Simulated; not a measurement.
# Valence band of GdTiSi at several photon energies

GdTiSi in the tetragonal space group P4/nmm, with a = 4.046 Å and c = 7.640 Å. Calculated with the PBEsol functional (a plane-wave cutoff of 420 eV and 8 × 8 × 6 k-points); the density of states was taken on 14 × 14 × 8 k-points. Each shell's density of states is weighted with its atomic cross section and its angular factor (unpolarised light, analyser at 90°) and broadened (Gaussian of 0.45 eV, Lorentzian of 0.1 eV growing by 0.05 eV per eV of depth). Moments: Gd 7.0 μB, half of them up and half down, so that they cancel; whether another order lies lower isn't shown here.

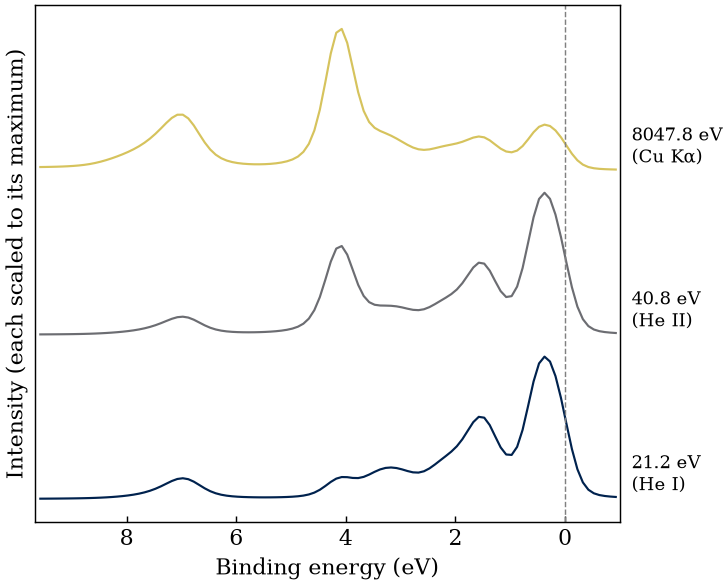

Shares of the plotted intensity:

| photon energy | Ti 3d (%) | Gd 5d (%) | Gd 4f (%) | Si 3s (%) |
| --- | --- | --- | --- | --- |
| 21.2 eV (He I) | 40 | 50 | 5 | 1 |
| 40.8 eV (He II) | 53 | 16 | 22 | 3 |
| 8047.8 eV (Cu Kα) | 0 | 25 | 36 | 17 |

The strongest peak in the plot lies at 0.4 eV for 21.2 eV photons and at 4.1 eV for 8047.8 eV photons. Gd 4f gives 5 % of the plotted intensity at 21.2 eV and 36 % at 8047.8 eV. Another strong line lies outside the plot: Gd 5p at 19.8 eV (with 8047.8 eV photons). Spin–orbit coupling, left out here, splits the Gd 5p line.

Measured spectra hold satellites and a background too, and their peaks are shifted by self-energy effects.

The run (SCF, bands and DOS, PBEsol, spin-polarised, GdTiSi, 6 atoms, k-mesh 8×8×6, cutoff 420 eV, dense mesh 14×14×8) took 2.5 min on 4 threads of Arm Neoverse V2, shared host.
